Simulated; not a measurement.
**Te_O in BiPO4 (P2_1/m), charge 0**

How does the lattice of BiPO4 (P2_1/m) respond to Te_O at charge 0, and which states lie at the filling edge? The model is a cell of 72 host atoms with 1 O taken out and 1 Te put in.

Method: plane-wave PAW DFT, PBEsol; relaxation and single points of a defect supercell.

## Step 1: The starting structure

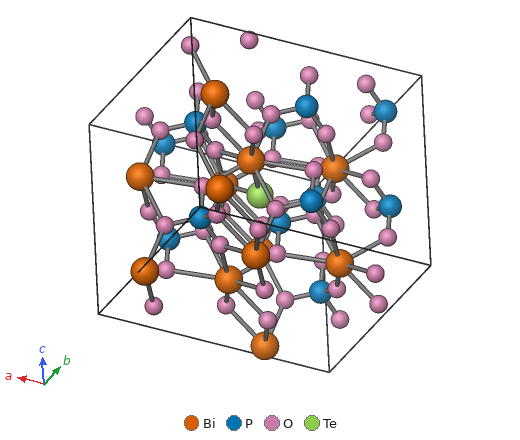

Start, viewed from a free direction; bismuth orange, phosphorus blue, oxygen pink, tellurium green. Bonds to atoms that aren't drawn are left out. Some periodic images of atoms are drawn too.

The cell holds 72 atoms: 12 Bi, 12 P, 47 O and 1 Te. Cell: a = 11.875 Å, b = 8.609 Å, c = 9.460 Å, α = 87.0°, β = 94.4°, γ = 85.9°. It derives from BiPO4 (space group P2_1/m). Nearest the centre at fractional (0.577, 0.341, 0.405): Te26 at 0.00 Å, P8 at 1.56 Å, Bi38 at 2.39 Å, Bi6 at 2.41 Å, O14 at 2.42 Å, O32 at 2.57 Å, O29 at 2.57 Å, O57 at 2.67 Å.

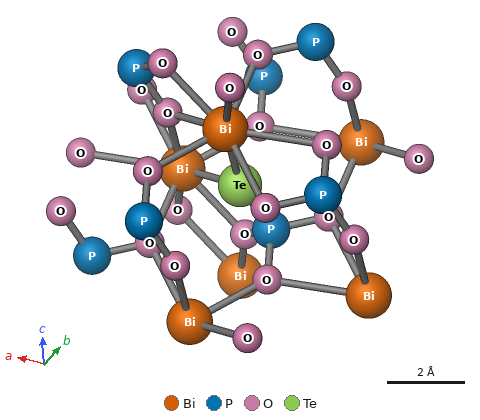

The atoms within 5 Å of the centre.

The host's dielectric constants go in as inputs: (4.41, 4.08, 4.45) for the electrons alone, principal values (15.83, 29.24, 75.95) with the ions, from a response run on this crystal (DFPT, PBEsol) at that run's own cell.

The cell's shortest repeat is 8.6 Å.

## Step 2: Geometry, PBEsol

Each atom starts 0.05 Å or so off its site in a random direction. Forces are taken at one point at (¼, ¼, ¼).

q0.relax/input.yaml reads:

```yaml
crystal:
  lattice:
    - [9.44390694, 7.19842271, -0.04803757]
    - [-4.72195347, 7.19842271, 0.02401879]
    - [-0.85945361, 0.0, 9.42134365]
  atoms:
    - { symbol: Bi, position: [0.29538225, 0.45461775, 0.06678718] }
    - { symbol: Bi, position: [0.62871558, 0.12128442, 0.06678718] }
    - { symbol: Bi, position: [0.96204891, 0.78795109, 0.06678718] }
    - { symbol: Bi, position: [0.03795109, 0.21204891, 0.43321282] }
    - { symbol: Bi, position: [0.37128442, 0.87871558, 0.43321282] }
    - { symbol: Bi, position: [0.70461775, 0.54538225, 0.43321282] }
    - { symbol: P, position: [0.13639872, 0.61360128, 0.32707914] }
    - { symbol: P, position: [0.46973205, 0.28026795, 0.32707914] }
    - { symbol: P, position: [0.80306538, 0.94693462, 0.32707914] }
    - { symbol: P, position: [0.19693462, 0.05306538, 0.17292086] }
    - { symbol: P, position: [0.53026795, 0.71973205, 0.17292086] }
    - { symbol: P, position: [0.86360128, 0.38639872, 0.17292086] }
    - { symbol: O, position: [0.1315654, 0.45024446, 0.40500711] }
    - { symbol: O, position: [0.46489873, 0.11691113, 0.40500711] }
    - { symbol: O, position: [0.79823207, 0.7835778, 0.40500711] }
    - { symbol: O, position: [0.18534699, 0.06465301, 0.33344211] }
    - { symbol: O, position: [0.51868032, 0.73131968, 0.33344211] }
    - { symbol: O, position: [0.85201366, 0.39798634, 0.33344211] }
    - { symbol: O, position: [0.08964118, 0.99216869, 0.09499289] }
    - { symbol: O, position: [0.42297451, 0.65883536, 0.09499289] }
    - { symbol: O, position: [0.75630784, 0.32550202, 0.09499289] }
    - { symbol: O, position: [0.20176793, 0.2164222, 0.09499289] }
    - { symbol: O, position: [0.53510127, 0.88308887, 0.09499289] }
    - { symbol: O, position: [0.8684346, 0.54975554, 0.09499289] }
    - { symbol: O, position: [0.24369216, 0.67449798, 0.40500711] }
    - { symbol: Te, position: [0.57702549, 0.34116464, 0.40500711] }
    - { symbol: O, position: [0.91035882, 0.00783131, 0.40500711] }
    - { symbol: O, position: [0.14798634, 0.60201366, 0.16655789] }
    - { symbol: O, position: [0.48131968, 0.26868032, 0.16655789] }
    - { symbol: O, position: [0.81465301, 0.93534699, 0.16655789] }
    - { symbol: O, position: [0.02889477, 0.72110523, 0.34119355] }
    - { symbol: O, position: [0.3622281, 0.3877719, 0.34119355] }
    - { symbol: O, position: [0.69556144, 0.05443856, 0.34119355] }
    - { symbol: O, position: [0.30443856, 0.94556144, 0.15880645] }
    - { symbol: O, position: [0.6377719, 0.6122281, 0.15880645] }
    - { symbol: O, position: [0.97110523, 0.27889477, 0.15880645] }
    - { symbol: Bi, position: [0.29538225, 0.45461775, 0.56678718] }
    - { symbol: Bi, position: [0.62871558, 0.12128442, 0.56678718] }
    - { symbol: Bi, position: [0.96204891, 0.78795109, 0.56678718] }
    - { symbol: Bi, position: [0.03795109, 0.21204891, 0.93321282] }
    - { symbol: Bi, position: [0.37128442, 0.87871558, 0.93321282] }
    - { symbol: Bi, position: [0.70461775, 0.54538225, 0.93321282] }
    - { symbol: P, position: [0.13639872, 0.61360128, 0.82707914] }
    - { symbol: P, position: [0.46973205, 0.28026795, 0.82707914] }
    - { symbol: P, position: [0.80306538, 0.94693462, 0.82707914] }
    - { symbol: P, position: [0.19693462, 0.05306538, 0.67292086] }
    - { symbol: P, position: [0.53026795, 0.71973205, 0.67292086] }
    - { symbol: P, position: [0.86360128, 0.38639872, 0.67292086] }
    - { symbol: O, position: [0.1315654, 0.45024446, 0.90500711] }
    - { symbol: O, position: [0.46489873, 0.11691113, 0.90500711] }
    - { symbol: O, position: [0.79823207, 0.7835778, 0.90500711] }
    - { symbol: O, position: [0.18534699, 0.06465301, 0.83344211] }
    - { symbol: O, position: [0.51868032, 0.73131968, 0.83344211] }
    - { symbol: O, position: [0.85201366, 0.39798634, 0.83344211] }
    - { symbol: O, position: [0.08964118, 0.99216869, 0.59499289] }
    - { symbol: O, position: [0.42297451, 0.65883536, 0.59499289] }
    - { symbol: O, position: [0.75630784, 0.32550202, 0.59499289] }
    - { symbol: O, position: [0.20176793, 0.2164222, 0.59499289] }
    - { symbol: O, position: [0.53510127, 0.88308887, 0.59499289] }
    - { symbol: O, position: [0.8684346, 0.54975554, 0.59499289] }
    - { symbol: O, position: [0.24369216, 0.67449798, 0.90500711] }
    - { symbol: O, position: [0.57702549, 0.34116464, 0.90500711] }
    - { symbol: O, position: [0.91035882, 0.00783131, 0.90500711] }
    - { symbol: O, position: [0.14798634, 0.60201366, 0.66655789] }
    - { symbol: O, position: [0.48131968, 0.26868032, 0.66655789] }
    - { symbol: O, position: [0.81465301, 0.93534699, 0.66655789] }
    - { symbol: O, position: [0.02889477, 0.72110523, 0.84119355] }
    - { symbol: O, position: [0.3622281, 0.3877719, 0.84119355] }
    - { symbol: O, position: [0.69556144, 0.05443856, 0.84119355] }
    - { symbol: O, position: [0.30443856, 0.94556144, 0.65880645] }
    - { symbol: O, position: [0.6377719, 0.6122281, 0.65880645] }
    - { symbol: O, position: [0.97110523, 0.27889477, 0.65880645] }
  host:
    repeats: [1, 1, 2]
    atoms:
      - { symbol: Bi, position: [0.29538225, 0.45461775, 0.13357436] }
      - { symbol: Bi, position: [0.62871558, 0.12128442, 0.13357436] }
      # ... 34 more atoms of the perfect host
basis:
  ecutwfc: 420
  xc_grid: 2
hamiltonian:
  xc: pbesol
kpoints:
  mp_grid: { grid: [1, 1, 1], shift: [0.25, 0.25, 0.25] }
scf:
  occupations: { method: fixed }
  max_iter: 100
output:
  forces: true
  charged_corrections:
    epsilon: [4.41, 4.08, 4.45]
    static_epsilon: [[43.13, 0.0, -29.93], [0.0, 29.24, 0.0], [-29.93, 0.0, 48.65]]
    defect_position: [0.577025, 0.341165, 0.405007]
relax:
  f_tol: 0.02
  max_steps: 80
  random_displacement: { amplitude: 0.05, seed: 9287 }
checkpoint:
  write: "../q0.relax.run"
  compress: false
  write_wavefunctions: true
  write_every: 100000
```

Run with:

```
$ dft run input.yaml --threads 4 --pin off --max-ram 7536MiB --backend cpu --events-out ev --progress --plain --runs-dir out
```

Numbers of over 12 decimals in the logs are rounded to 6 here.

The program printed:

```text
[... repeated set-up lines and file paths are left out, and long positions are rounded to six places ...]
Engine: dft, x86_64-unknown-linux-gnu
Pseudopotentials: kind: paw
Pseudopotential: Bi, paw, valence charge 15, recommended cutoff 420 eV (normal), Bi.paw
Pseudopotential: P, paw, valence charge 5, recommended cutoff 420 eV (normal), P.paw
Pseudopotential: O, paw, valence charge 6, recommended cutoff 420 eV (normal), O.paw
Pseudopotential: Te, paw, valence charge 16, recommended cutoff 420 eV (normal), Te.paw
Functional definition: PBEsol
  exchange = pbesol_x
  correlation = pbesol_c
Crystal: 72 atoms, lattice volume = 960.266 Å³
Basis set: ecut = 420 eV, 18785 PW (Γ), exchange–correlation on 160×120×128 points (8 copies of the dense FFT grid, shifted against one another)
Bands: 341, of which v1, the nominal top of the filled ones, is band 269 counted from 1 (268 counted from 0)
Symmetry: 1 space group operations
k-points: 1
Non-local potential: Bi, projectors of the file, l = 0: 2, l = 1: 2, l = 2: 2, l = 3: 2
Non-local potential: P, projectors of the file, l = 0: 2, l = 1: 2, l = 2: 2
Non-local potential: O, projectors of the file, l = 0: 2, l = 1: 2, l = 2: 1
Non-local potential: Te, projectors of the file, l = 0: 2, l = 1: 2, l = 2: 2, l = 3: 2
PAW form: soft (Blöchl's): semilocal exchange-correlation on the pseudo side does not see the compensation charge
PAW frozen core: Bi, regenerated for the run's functional, and the local potential with it (the file was generated under x = pbe(κ = 0.804, μ = 0.219515), c = pbe(β = 0.066725))
PAW frozen core: P, regenerated for the run's functional, and the local potential with it (the file was generated under x = pbe(κ = 0.804, μ = 0.219515), c = pbe(β = 0.066725))
PAW frozen core: O, regenerated for the run's functional, and the local potential with it (the file was generated under x = pbe(κ = 0.804, μ = 0.219515), c = pbe(β = 0.066725))
PAW frozen core: Te, regenerated for the run's functional, and the local potential with it (the file was generated under x = pbe(κ = 0.804, μ = 0.219515), c = pbe(β = 0.066725))
PAW one-centre angular grid: Bi, 590 points (default); XC on 64 Gauss nodes
PAW one-centre angular grid: P, 110 points (default); XC on 64 Gauss nodes
PAW one-centre angular grid: O, 110 points (default); XC on 64 Gauss nodes
PAW one-centre angular grid: Te, 590 points (default); XC on 64 Gauss nodes
Initial density: superposition of atomic densities (neutral atoms: chi_scale 0, normalization atom), corrected by the library's trained network
Initial wavefunctions: pseudopotential atomic-orbital guess
Functional: x = pbesol(κ = 0.804, μ = 0.123457), c = pbesol(β = 0.046)
SCF iter   1: F=—  HF=-189036.943139 eV  |F-HF|=—  |Δ(HF+E_count)|=         —  Δρ=1.40e-2  dr2=1.56e0  ethr=1.77e-3  ⟨swp⟩=6.0  Hψ=1307  notcnv=0  defer=70
preconditioner: auto → Resta (q_TF=auto, 2.477 Å⁻¹)  ε∞=3.4  [insulator: Δε(μ)=3.438 eV  Ē_g=17.798 eV  n_scr=246 (ndim 8)  ℏωp=27.5 eV  f_vac=0.080  ε∞_Penn≈3.4]
SCF iter   2: F=—  HF=-189036.513662 eV  |F-HF|=—  |Δ(HF+E_count)|=   4.29e-1  Δρ=3.08e-3  dr2=6.53e-2  ethr=2.90e-4  ⟨swp⟩=3.0  Hψ=509  notcnv=0  defer=70
SCF iter   3: F=—  HF=-189036.504617 eV  |F-HF|=—  |Δ(HF+E_count)|=   9.04e-3  Δρ=1.39e-3  dr2=1.60e-2  ethr=1.21e-5  ⟨swp⟩=5.0  Hψ=637  notcnv=0  defer=70
SCF iter   4: F=—  HF=-189036.505683 eV  |F-HF|=—  |Δ(HF+E_count)|=   1.07e-3  Δρ=7.80e-4  dr2=5.54e-3  ethr=2.98e-6  ⟨swp⟩=4.0  Hψ=548  notcnv=0  defer=70
SCF iter   5: F=—  HF=-189036.505109 eV  |F-HF|=—  |Δ(HF+E_count)|=   5.75e-4  Δρ=2.17e-4  dr2=4.35e-4  ethr=1.03e-6  ⟨swp⟩=3.0  Hψ=617  notcnv=0  defer=70
SCF iter   6: F=—  HF=-189036.505140 eV  |F-HF|=—  |Δ(HF+E_count)|=   3.18e-5  Δρ=6.99e-5  dr2=5.16e-5  ethr=8.09e-8  ⟨swp⟩=3.0  Hψ=630  notcnv=0  defer=70
SCF iter   7: F=-189036.505175 eV  HF=-189036.505172 eV  |F-HF|=2.65e-6  |Δ(HF+E_count)|=   3.16e-5  Δρ=2.44e-5  dr2=6.73e-6  ethr=1.86e-9  ⟨swp⟩=6.0  Hψ=1304  notcnv=0
SCF 1 converged in 7 iterations: F = -189036.505175 eV  dr2 = 6.73e-6
  greatest PAW one-centre occupation: 1.009 electrons in one spin orbital (limit 2), on the Te atom at site 25 (counted from 0), in its partial waves of l = 2
relax step   1: F+E_penalty+E_count = -189036.50517474 eV  Δ(F+E_penalty+E_count) = +0.000e0 eV  max|allowed force component| = 6.344e1 eV/Å  Δτ_max = 0.0000 Å  (7 SCF iters, dr2 threshold 1.00e-5 eV, accepted)
[... the SCF cycles and remarks between the steps are left out from here to the last step ...]
relax step   2: F+E_penalty+E_count = -189053.38598974 eV  Δ(F+E_penalty+E_count) = -1.688e1 eV  max|allowed force component| = 1.535e1 eV/Å  Δτ_max = 0.1949 Å  (7 SCF iters, dr2 threshold 1.00e-4 eV, accepted)
relax step   3: F+E_penalty+E_count = -189058.84161190 eV  Δ(F+E_penalty+E_count) = -5.456e0 eV  max|allowed force component| = 5.437e0 eV/Å  Δτ_max = 0.1950 Å  (6 SCF iters, dr2 threshold 1.00e-4 eV, accepted)
relax step   4: F+E_penalty+E_count = -189061.61864996 eV  Δ(F+E_penalty+E_count) = -2.777e0 eV  max|allowed force component| = 1.559e0 eV/Å  Δτ_max = 0.1904 Å  (6 SCF iters, dr2 threshold 1.00e-4 eV, accepted)
relax step   5: F+E_penalty+E_count = -189062.50106715 eV  Δ(F+E_penalty+E_count) = -8.824e-1 eV  max|allowed force component| = 9.248e-1 eV/Å  Δτ_max = 0.1949 Å  (6 SCF iters, dr2 threshold 1.00e-4 eV, accepted)
relax step   6: F+E_penalty+E_count = -189062.94655716 eV  Δ(F+E_penalty+E_count) = -4.455e-1 eV  max|allowed force component| = 2.577e-1 eV/Å  Δτ_max = 0.1960 Å  (6 SCF iters, dr2 threshold 7.03e-5 eV, accepted)
relax step   7: F+E_penalty+E_count = -189063.20032968 eV  Δ(F+E_penalty+E_count) = -2.538e-1 eV  max|allowed force component| = 2.926e-1 eV/Å  Δτ_max = 0.2000 Å  (8 SCF iters, dr2 threshold 5.16e-6 eV, accepted)
relax step   8: F+E_penalty+E_count = -189063.32352945 eV  Δ(F+E_penalty+E_count) = -1.232e-1 eV  max|allowed force component| = 2.485e-1 eV/Å  Δτ_max = 0.1946 Å  (7 SCF iters, dr2 threshold 6.65e-6 eV, accepted)
relax step   9: F+E_penalty+E_count = -189063.40070604 eV  Δ(F+E_penalty+E_count) = -7.718e-2 eV  max|allowed force component| = 2.473e-1 eV/Å  Δτ_max = 0.1956 Å  (6 SCF iters, dr2 threshold 4.45e-5 eV, accepted)
relax step  10: F+E_penalty+E_count = -189063.45813943 eV  Δ(F+E_penalty+E_count) = -5.743e-2 eV  max|allowed force component| = 4.152e-1 eV/Å  Δτ_max = 0.1956 Å  (6 SCF iters, dr2 threshold 4.41e-5 eV, accepted)
relax step  11: F+E_penalty+E_count = -189063.50864281 eV  Δ(F+E_penalty+E_count) = -5.050e-2 eV  max|allowed force component| = 4.038e-1 eV/Å  Δτ_max = 0.1052 Å  (5 SCF iters, dr2 threshold 1.00e-4 eV, accepted)
relax step  12: F+E_penalty+E_count = -189063.55838693 eV  Δ(F+E_penalty+E_count) = -4.974e-2 eV  max|allowed force component| = 4.209e-1 eV/Å  Δτ_max = 0.2000 Å  (7 SCF iters, dr2 threshold 1.00e-4 eV, accepted)
relax step  13: F+E_penalty+E_count = -189063.57296504 eV  Δ(F+E_penalty+E_count) = -1.458e-2 eV  max|allowed force component| = 2.584e-1 eV/Å  Δτ_max = 0.0549 Å  (5 SCF iters, dr2 threshold 1.00e-4 eV, accepted)
relax step  14: F+E_penalty+E_count = -189063.58295633 eV  Δ(F+E_penalty+E_count) = -9.991e-3 eV  max|allowed force component| = 9.928e-2 eV/Å  Δτ_max = 0.0239 Å  (5 SCF iters, dr2 threshold 2.52e-5 eV, accepted)
relax step  15: F+E_penalty+E_count = -189063.58077501 eV  Δ(F+E_penalty+E_count) = +2.181e-3 eV  max|allowed force component| = 1.664e-1 eV/Å  Δτ_max = 0.0890 Å  (8 SCF iters, dr2 threshold 1.45e-6 eV, rejected (line search))
relax step  16: F+E_penalty+E_count = -189063.59344503 eV  Δ(F+E_penalty+E_count) = -1.049e-2 eV  max|allowed force component| = 5.201e-2 eV/Å  Δτ_max = 0.0433 Å  (8 SCF iters, accepted)
relax step  17: F+E_penalty+E_count = -189063.59705002 eV  Δ(F+E_penalty+E_count) = -3.605e-3 eV  max|allowed force component| = 7.076e-2 eV/Å  Δτ_max = 0.0578 Å  (8 SCF iters, accepted)
relax step  18: F+E_penalty+E_count = -189063.59860083 eV  Δ(F+E_penalty+E_count) = -1.551e-3 eV  max|allowed force component| = 6.015e-2 eV/Å  Δτ_max = 0.0107 Å  (5 SCF iters, dr2 threshold 1.37e-6 eV, accepted)
relax step  19: F+E_penalty+E_count = -189063.59778761 eV  Δ(F+E_penalty+E_count) = +8.132e-4 eV  max|allowed force component| = 8.083e-2 eV/Å  Δτ_max = 0.0357 Å  (6 SCF iters, dr2 threshold 2.61e-6 eV, rejected (line search))
relax step  20: F+E_penalty+E_count = -189063.60048634 eV  Δ(F+E_penalty+E_count) = -1.886e-3 eV  max|allowed force component| = 3.271e-2 eV/Å  Δτ_max = 0.0174 Å  (7 SCF iters, accepted)
relax step  21: F+E_penalty+E_count = -189063.60092404 eV  Δ(F+E_penalty+E_count) = -4.377e-4 eV  max|allowed force component| = 3.476e-2 eV/Å  Δτ_max = 0.0173 Å  (8 SCF iters, accepted)
relax step  22: F+E_penalty+E_count = -189063.60147846 eV  Δ(F+E_penalty+E_count) = -5.544e-4 eV  max|allowed force component| = 2.189e-2 eV/Å  Δτ_max = 0.0046 Å  (6 SCF iters, accepted)
SCF iter   1: F=—  HF=-189063.601573 eV  |F-HF|=—  |Δ(HF+E_count)|=         —  Δρ=2.62e-4  dr2=5.58e-4  ethr=6.72e-7  ⟨swp⟩=5.0  Hψ=724  notcnv=0  defer=70
SCF iter   2: F=—  HF=-189063.601459 eV  |F-HF|=—  |Δ(HF+E_count)|=   1.15e-4  Δρ=1.29e-4  dr2=8.21e-5  ethr=1.04e-7  ⟨swp⟩=3.0  Hψ=630  notcnv=0  defer=70
SCF iter   3: F=—  HF=-189063.601697 eV  |F-HF|=—  |Δ(HF+E_count)|=   2.39e-4  Δρ=4.65e-5  dr2=1.42e-5  ethr=1.53e-8  ⟨swp⟩=2.0  Hψ=547  notcnv=0  defer=70
SCF iter   4: F=—  HF=-189063.601696 eV  |F-HF|=—  |Δ(HF+E_count)|=   1.74e-6  Δρ=1.77e-5  dr2=2.39e-6  ethr=2.64e-9  ⟨swp⟩=3.0  Hψ=473  notcnv=0  defer=70
SCF iter   5: F=—  HF=-189063.601695 eV  |F-HF|=—  |Δ(HF+E_count)|=   2.37e-7  Δρ=3.80e-6  dr2=1.25e-7  ethr=4.45e-10  ⟨swp⟩=2.0  Hψ=471  notcnv=0  defer=70
SCF iter   6: F=-189063.601695 eV  HF=-189063.601695 eV  |F-HF|=1.89e-8  |Δ(HF+E_count)|=   5.72e-8  Δρ=2.28e-6  dr2=4.29e-8  ethr=1.86e-11  ⟨swp⟩=5.0  Hψ=1079  notcnv=0
SCF 23 converged in 6 iterations: F = -189063.601695 eV  dr2 = 4.29e-8
relax step  23: F+E_penalty+E_count = -189063.60169548 eV  Δ(F+E_penalty+E_count) = -2.170e-4 eV  max|allowed force component| = 1.571e-2 eV/Å  Δτ_max = 0.0050 Å  (6 SCF iters, accepted)
NSCF: frozen V_eff on 1 k-points
the band table was solved once a step of the walk had ended and its energy, with any forces and stress, was formed, with the checks that follow a solve (1500 applications of the Hamiltonian). They found nothing against the state; [...]
SCF converged after 6 iterations
Free energy (F): -189063.601695 eV
Harris-Foulkes:  -189063.601695 eV  (|F-HF|=1.89e-8)
Internal energy: -189063.601695 eV  (E = F + TS)
E sigma→0 (E₀):  -189063.601695 eV
Fermi energy:    8.148372 eV
--- Per-component energies (eV) ---
  E_band       = -2075.011940
  E_kinetic    = 13045.512241
  E_local      = -37818.096430  (includes V_loc(G=0)·N_el)
  E_nonlocal   = 9140.614289
  E_hartree    = 13098.058391
  E_xc         = -6139.003783
  E_vxc        = -7024.338466  (∫ρ·V_xc dr)
  E_paw        = -144515.597324  (= ΣΔE_a)
  E_vpaw       = -5614.933266  (= ΣTr[D̂ρ^β])
  E_aug_tail   = 0.109861  (compensation charges beyond the density's cutoff)
  E_ewald      = -35878.862467
  E_core_change = 3.663526  (= ΣΔE_core)
  E_smearing   = -0.000000  (= −TS)
  E_closure    = 0.000000  (closes the sum)
  Σ components = -189063.601695   (vs F -189063.601695, Δ=0.00e0)
--- Forces (eV/Å), atoms counted from 1 ---
  atom   1  Bi    -0.00546669    -0.00388663    -0.00304209
  atom   2  Bi     0.00060136     0.00541488     0.00038630
  [... 3 atoms left out ...]
  atom   6  Bi     0.00017625     0.00105425     0.01096886
  [... 1 atom left out ...]
  atom   8  P     -0.00909027     0.00329116     0.00038398
  [... 5 atoms left out ...]
  atom  14  O     -0.00062864     0.00049865    -0.00085319
  [... 11 atoms left out ...]
  atom  26  Te     0.00919513     0.00045539    -0.00661884
  [... 2 atoms left out ...]
  atom  29  O      0.00962205    -0.00052525    -0.00056894
  [... 2 atoms left out ...]
  atom  32  O      0.00373761     0.00013824     0.00478418
  atom  33  O     -0.00130876    -0.00232187    -0.00131889
  [... 4 atoms left out ...]
  atom  38  Bi    -0.00004471     0.00222298     0.00197078
  [... 18 atoms left out ...]
  atom  57  O     -0.00530904    -0.00079428    -0.00392378
  [... 7 atoms left out ...]
  atom  65  O      0.00511332     0.00595261    -0.00008011
  [... 7 atoms left out ...]
  max |Σ_I F_I| component: 2.11e-5 eV/Å
--- Band table (eV) ---
  k-point 0: bands = ["-27.3900", "-27.3382", "-27.3066", "-27.2007", [... 333 left out ...] "17.0967", "17.1225", "17.1497", "17.1733"]
--- Relaxed structure (23 steps of the walk, 21 accepted, 0 SCFs on fresh bases) ---
  F+E_penalty+E_count = -189063.60169548 eV   max|allowed force component| = 1.571e-2 eV/Å
  atoms:
    - { symbol: Bi, position: [0.285213, 0.447031, 0.068589] }
    - { symbol: Bi, position: [0.627433, 0.120077, 0.066048] }
    [... 3 atoms left out ...]
    - { symbol: Bi, position: [0.739073, 0.563109, 0.419097] }
    [... 1 atom left out ...]
    - { symbol: P, position: [0.428127, 0.246458, 0.308055] }
    [... 5 atoms left out ...]
    - { symbol: O, position: [0.464401, 0.090573, 0.392962] }
    [... 11 atoms left out ...]
    - { symbol: Te, position: [0.525203, 0.428630, 0.436238] }
    [... 2 atoms left out ...]
    - { symbol: O, position: [0.455593, 0.246807, 0.152438] }
    [... 2 atoms left out ...]
    - { symbol: O, position: [0.306248, 0.312269, 0.320878] }
    - { symbol: O, position: [0.699415, 0.076744, 0.349583] }
    [... 4 atoms left out ...]
    - { symbol: Bi, position: [0.629005, 0.126911, 0.570577] }
    [... 18 atoms left out ...]
    - { symbol: O, position: [0.768696, 0.328549, 0.583810] }
    [... 7 atoms left out ...]
    - { symbol: O, position: [0.462032, 0.240271, 0.676153] }
    [... 7 atoms left out ...]
```

It took 2.5 min on 4 threads of Intel Xeon 6975P-C (Granite Rapids), shared host; peak memory 2.2 GiB; 9.1 min of CPU time.

[end of part 1 of 2]

[Logs are printed without paths, hosts, clocks, repeated set-up lines and the standing remarks that a program may print on its own settings, such as how far it seeks lower states.]

[Hosts, paths, dates, database ids (printed as entryN), source tags and the programs' standing remarks are cut or masked in the printed files.]

[A defect's name tells the site on which it was built; relaxed atoms can leave that site.]

[For some hosts the program warned that the k-mesh of the response run may be too coarse for force constants and the static dielectric constant; such warnings are not shown here.]
